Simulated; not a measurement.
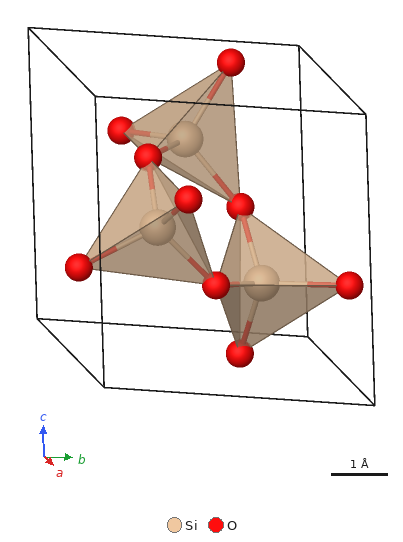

Figure 1. The input geometry (polyhedral view of the cell of the calculation, seen slightly off an axis; polyhedra are completed across the faces of the cell). An atom can appear more than once, as a periodic image.

## Field-gradient calculation, with input and output: SiO$_{2}$

The run: field-gradient calculation of SiO$_{2}$ (R32, 9 atoms in the cell). Method and program: DFT LDA, scalar-relativistic, plane waves, PAW, no spin polarisation.

The structure derives from a Materials Project entry. It belongs to a series of runs on one base structure; here: field gradients and polarisation.

### Log
```
Engine: dft, x86_64-unknown-linux-gnu
Pseudopotentials: kind: paw
Pseudopotential: Si, paw, valence charge 4, recommended cutoff 420 eV (normal), Si.paw
Pseudopotential: O, paw, valence charge 6, recommended cutoff 420 eV (normal), O.paw
Functional definition: SPW92
  exchange = slater_x
  correlation = pw_c
Crystal: 9 atoms, lattice volume = 141.735 Å³
Basis set: ecut = 420 eV, 2775 PW (Γ)
Bands: 33, of which v1, the nominal top of the filled ones, is band 24 counted from 1 (23 counted from 0)
Symmetry: 6 space group operations
Space group: R32 (ITA 155), of the structure as read, at distance tolerance 5.2e-5 Å
k-points: 32 of 216 (time reversal used)
Non-local potential: Si, projectors of the file, l = 0: 2, l = 1: 2, l = 2: 2
Non-local potential: O, projectors of the file, l = 0: 2, l = 1: 2, l = 2: 1
PAW form: soft (Blöchl's): semilocal exchange-correlation on the pseudo side does not see the compensation charge
PAW frozen core: Si, regenerated for the run's functional, and the local potential with it (the file was generated under x = pbe(κ = 0.804, μ = 0.2195149727645171), c = pbe(β = 0.06672455060314922))
PAW frozen core: O, regenerated for the run's functional, and the local potential with it (the file was generated under x = pbe(κ = 0.804, μ = 0.2195149727645171), c = pbe(β = 0.06672455060314922))
PAW one-centre angular grid: Si, 110 points (default); XC on 64 Gauss nodes
PAW one-centre angular grid: O, 110 points (default); XC on 64 Gauss nodes
Initial density: read from a saved state, or passed on in memory by an earlier SCF of this step, an earlier step, the calling program or the single point that the run made first
Initial wavefunctions: pseudopotential atomic-orbital guess
Functional: x = slater, c = lda
iter 1 solved again at ethr=4.05e-8 eV; its pass at ethr=3.10e-3 eV (dr2=1.95e-5 eV) is discarded
SCF iter   1: F=—  HF=-5167.776159 eV  |F-HF|=—  |Δ(HF+E_count)|=         —  Δρ=3.21e-7  dr2=7.13e-11  ethr=4.05e-8  ⟨swp⟩=3.8  Hψ=7760  notcnv=0  defer=224
eigensolver tolerance schedule: the retry pair's looser diagonalisation over-reported the residual by 272989.68 of it (diagonalisation noise at an unbounded share of the residual, at the tolerance the schedule requests for it); recorded, not acted on — ethr = c·dr2/N_el stays at c = 1.0e-1
preconditioner: auto → Resta (q_TF=auto, 2.278 Å⁻¹)  ε∞=2.7  [insulator: Δε(μ)=5.588 eV  Ē_g=16.443 eV  n_scr=24 (ndim 8)  ℏωp=21.6 eV  f_vac=0.283  ε∞_Penn≈2.7]
SCF iter   2: F=-5167.776159 eV  HF=-5167.776159 eV  |F-HF|=3.64e-11  |Δ(HF+E_count)|=   1.24e-8  Δρ=2.34e-7  dr2=4.68e-11  ethr=1.00e-12  ⟨swp⟩=14.4  Hψ=6435  notcnv=0
SCF 1 converged in 2 iterations: F = -5167.776159 eV  dr2 = 4.68e-11
  greatest PAW one-centre occupation: 0.859 electrons in one spin orbital (limit 2), on the O atom at site 5 (counted from 0), in its partial waves of l = 0
NSCF: frozen V_eff on 34 k-points
SCF converged after 2 iterations
Free energy (F): -5167.776159 eV
Harris-Foulkes:  -5167.776159 eV  (|F-HF|=3.64e-11)
Internal energy: -5167.776159 eV  (E = F + TS)
E sigma→0 (E₀):  -5167.776159 eV
Fermi energy:    0.084487 eV
--- Per-component energies (eV) ---
  E_band       = -318.762699
  E_kinetic    = 1202.065774
  E_local      = -3836.733084  (includes V_loc(G=0)·N_el)
  E_nonlocal   = 376.841866
  E_hartree    = 1441.218690
  E_xc         = -602.476632
  E_vxc        = -705.036026  (∫ρ·V_xc dr)
  E_paw        = -2349.005192  (= ΣΔE_a)
  E_vpaw       = -238.354142  (= ΣTr[D̂ρ^β])
  E_aug_tail   = 0.015875  (compensation charges beyond the density's cutoff)
  E_ewald      = -1400.537979
  E_core_change = 0.834521  (= ΣΔE_core)
  E_smearing   = -0.000000  (= −TS)
  E_closure    = -0.000000  (closes the sum)
  Σ components = -5167.776159   (vs F -5167.776159, Δ=0.00e0)
--- Forces (eV/Å), atoms counted from 1 ---
  atom   1  Si    -0.00068265    -0.00000000     0.00000000
  atom   2  Si     0.00034132    -0.00059119    -0.00000000
  atom   3  Si     0.00034132     0.00059119     0.00000000
  atom   4  O     -0.00017233     0.00000000     0.00000000
  atom   5  O      0.00008617    -0.00014925     0.00000000
  atom   6  O      0.00008617     0.00014925    -0.00000000
  atom   7  O      0.00029064    -0.00050339     0.00000000
  atom   8  O      0.00029064     0.00050339     0.00000000
  atom   9  O     -0.00058127     0.00000000    -0.00000000
  max |Σ_I F_I| component: 1.42e-16 eV/Å
--- Stress (GPa, compression-positive) ---
       -0.006304      -0.000000      -0.000000
       -0.000000      -0.006304      -0.000000
       -0.000000      -0.000000       0.000914
  P = ⅓ Tr σ = -0.0039 GPa (-0.039 kbar)
--- PAW observables at the nuclei: V_zz in 10²¹ V/m², potentials from the cell's mean, atoms counted from 1 ---
  atom   1  Si V_zz =    +1.314102   η = 0.0334   by run symmetry: allowed
            electrostatic potential = -1353.171915 V   contact ρ = none
  atom   2  Si V_zz =    +1.314102   η = 0.0334   by run symmetry: allowed
            electrostatic potential = -1353.171915 V   contact ρ = none
  atom   3  Si V_zz =    +1.314102   η = 0.0334   by run symmetry: allowed
            electrostatic potential = -1353.171915 V   contact ρ = none
  atom   4  O  V_zz =    +8.258180   η = 0.2361   by run symmetry: allowed
            electrostatic potential = -616.770573 V   contact ρ = none
  atom   5  O  V_zz =    +8.258180   η = 0.2361   by run symmetry: allowed
            electrostatic potential = -616.770573 V   contact ρ = none
  atom   6  O  V_zz =    +8.258180   η = 0.2361   by run symmetry: allowed
            electrostatic potential = -616.770573 V   contact ρ = none
  atom   7  O  V_zz =    +9.036383   η = 0.1471   by run symmetry: allowed
            electrostatic potential = -616.683720 V   contact ρ = none
  atom   8  O  V_zz =    +9.036383   η = 0.1471   by run symmetry: allowed
            electrostatic potential = -616.683720 V   contact ρ = none
  atom   9  O  V_zz =    +9.036383   η = 0.1471   by run symmetry: allowed
            electrostatic potential = -616.683720 V   contact ρ = none
--- Band table (eV; the first three rows and the last of 32) ---
  k-point 0: bands = ["-19.0841", "-17.4412", "-17.4412", "-16.9950", "-16.8400", "-16.8400", "-8.2226", "-8.2226", "-5.6093", "-4.8902", "-4.8902", "-4.5029", "-3.6835", "-2.5549", "-2.5549", "-1.7620", "-1.6905", "-1.6905", "-1.6124", "-0.7735", "-0.7735", "-0.2820", "-0.2820", "0.0845", "5.6726", "9.1589", "9.3313", "9.4868", "9.4868", "10.1975", "10.1975", "11.0423", "11.0423"]
  k-point 1: bands = ["-19.0351", "-17.6858", "-17.2788", "-16.9797", "-16.8741", "-16.8028", "-8.5057", "-7.7993", "-5.6017", "-4.9832", "-4.8452", "-4.5448", "-3.6685", "-2.5999", "-2.4787", "-1.9010", "-1.7071", "-1.6802", "-1.5646", "-0.8149", "-0.7581", "-0.4816", "-0.1445", "0.0183", "5.9327", "8.9027", "9.3192", "9.5599", "9.6913", "10.1375", "10.4146", "10.9313", "11.0421"]
  k-point 2: bands = ["-18.9138", "-17.9497", "-17.2053", "-16.9362", "-16.8906", "-16.7900", "-8.6595", "-7.3113", "-5.6137", "-5.1114", "-4.8300", "-4.6401", "-3.6424", "-2.6409", "-2.3828", "-2.1613", "-1.6534", "-1.6369", "-1.5465", "-0.8821", "-0.7949", "-0.6797", "-0.1630", "0.0117", "6.6041", "8.3992", "9.0106", "9.6505", "10.0360", "10.3266", "10.8269", "11.0117", "11.1878"]
  k-point 31: bands = ["-18.1837", "-18.0948", "-18.0948", "-16.9135", "-16.8014", "-16.8014", "-7.4201", "-6.6310", "-6.6310", "-5.4840", "-4.7815", "-4.7815", "-3.6119", "-2.8104", "-2.3356", "-2.3356", "-2.0573", "-1.0791", "-1.0791", "-0.9339", "-0.9339", "-0.9319", "-0.7141", "-0.7141", "8.6473", "9.0583", "9.5005", "9.5005", "10.1279", "10.1279", "10.9277", "11.0045", "11.9974"]
--- Formal polarisation (Berry phase): one branch of a lattice of values; only differences between neighbouring runs are physical ---
  axis  mesh            electronic          ionic      p = total  spread (rad)  least overlap  resolved gap  δp at fixed H ≤   (phases in cycles; p mod 2; gap in eV; gap and δp judge the states as solved, not the mesh's step, its correction or the SCF's stop)
  b1    6×6×6          -0.00000000    21.00000000    21.00000000      0.016657         0.9808        5.5880           2.1e-6
  b2    6×6×6           0.00000000    21.00000000    21.00000000      0.016657         0.9808        5.5880           2.1e-6
  b3    6×6×6           0.00000000    21.00000000    21.00000000      0.016657         0.9808        5.5880           2.1e-6
  quantum along a1:   0.07429817 e/Å² =   119.038796 µC/cm²
  quantum along a2:   0.07429817 e/Å² =   119.038796 µC/cm²
  quantum along a3:   0.07429817 e/Å² =   119.038796 µC/cm²
  P = ( -0.00000000,  -0.00000000,   1.15857373) e/Å² = (   -0.000000,    -0.000000,  1856.239766) µC/cm²  (mod the quanta)
```

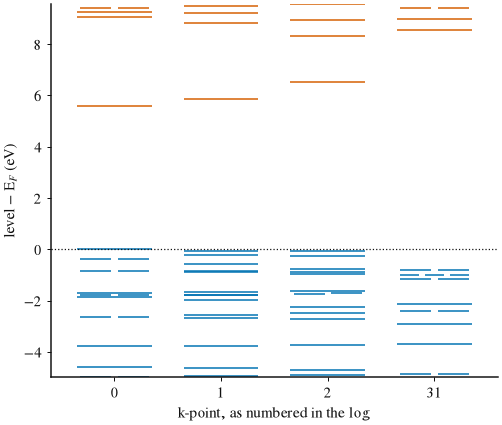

Figure 2. Kohn–Sham levels near the Fermi level (dotted) at the few k-points that the log prints; levels within 0.02 eV of each other stand side by side. Among these points the highest filled and lowest empty levels are 5.59 eV apart, which is the gap on the mesh.

This output came from the following input.

### Input file
```yaml
crystal:
  lattice:
    - [3.9619877095, 2.2874546706, 2.6065188593]
    - [-3.9619877095, 2.2874546706, 2.6065188593]
    - [0.0, -4.5749093412, 2.6065188593]
  atoms:
    - { symbol: Si, position: [0.7153624008, 0.2846375992, 0.5] }
    - { symbol: Si, position: [0.5, 0.7153624008, 0.2846375992] }
    - { symbol: Si, position: [0.2846375992, 0.5, 0.7153624008] }
    - { symbol: O, position: [0.3090247473, 0.6909752527, 0.5] }
    - { symbol: O, position: [0.5, 0.3090247473, 0.6909752527] }
    - { symbol: O, position: [0.6909752527, 0.5, 0.3090247473] }
    - { symbol: O, position: [0.0, 0.3334793844, 0.6665206156] }
    - { symbol: O, position: [0.6665206156, 0.0, 0.3334793844] }
    - { symbol: O, position: [0.3334793844, 0.6665206156, 0.0] }
basis:
  ecutwfc: 420
kpoints:
  mp_grid: { grid: [6, 6, 6] }
hamiltonian:
  xc: lda
scf:
  occupations: { method: fixed }
output:
  forces: true
  stress: true
  eigenvalues: true
  efg: {}
  polarization: {}
checkpoint:
  read: start.run
  write: ck
  compress: false
  write_wavefunctions: false
  write_every: 100000
```

Run as:
```bash
dft run input.yaml --threads 4 --pin off --max-ram 12288MiB --backend cpu --events-out ev --progress --plain --runs-dir out
```

### Summary

| quantity | value |
| --- | --- |
| outcome | converged |
| space group (tolerance 0.01 Å) | R32 (155) |
| electrons treated | 48 |
| free energy | −5167.7762 eV |
| Fermi energy | 0.084 eV |
| gap on the k-point mesh | 5.59 eV |
| pressure | 0.00 GPa |
| field gradient V_zz (10²¹ V/m²) | Si 1.31, Si 1.31, Si 1.31, O 8.26, O 8.26, O 8.26, O 9.04, O 9.04 (the first 8 of 9 sites) |
| largest force (length of the vector) | 0.001 eV/Å |
| hardware | 4 threads of Oxide Virtual Turin-like (Zen 5), 32 GiB of memory available, shared host |
| wall time | 6.2 s (CPU time 22 s) |
| peak memory | 0.64 GiB |
